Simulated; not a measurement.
# How the atoms sit in KCl

KCl (space group Fm3̄m, No. 225); a = 6.378 Å. This is the relaxed structure, by PBE.

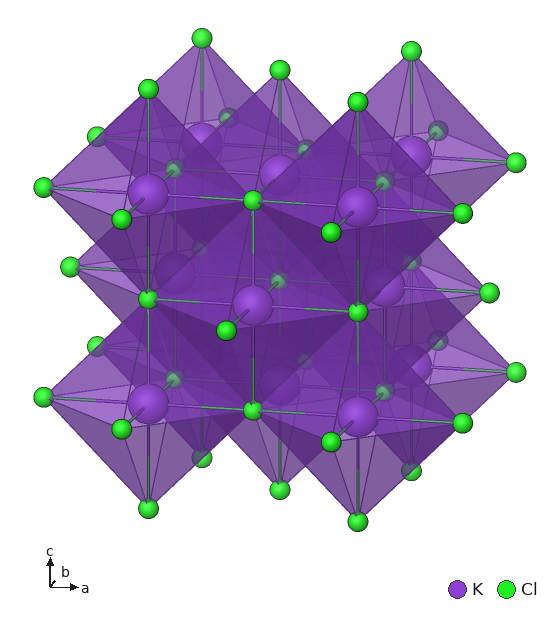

The K atoms sit inside the shaded polyhedra. Thin lines mark the conventional cell. Atoms beyond the cell are drawn where they complete the neighbours of those inside.

Around each K lie six Cl, at the corners of a regular octahedron, 3.19 Å away. The KCl₆ octahedra share edges and corners with one another. Each Cl is bound to six K. Taken together, the bonds run through the whole crystal in three dimensions.

The conventional cell holds 4 formula units in 259.5 Å³, which makes a density of 1.91 g/cm³.

Measured cost: 2.1 s on 1 × NVIDIA GB200 (shared by up to 2 runs) with 32 threads of Arm Neoverse V2, shared host (cell relaxation, PBE, KCl, 2 atoms, k-mesh 8×8×8, cutoff 420 eV).
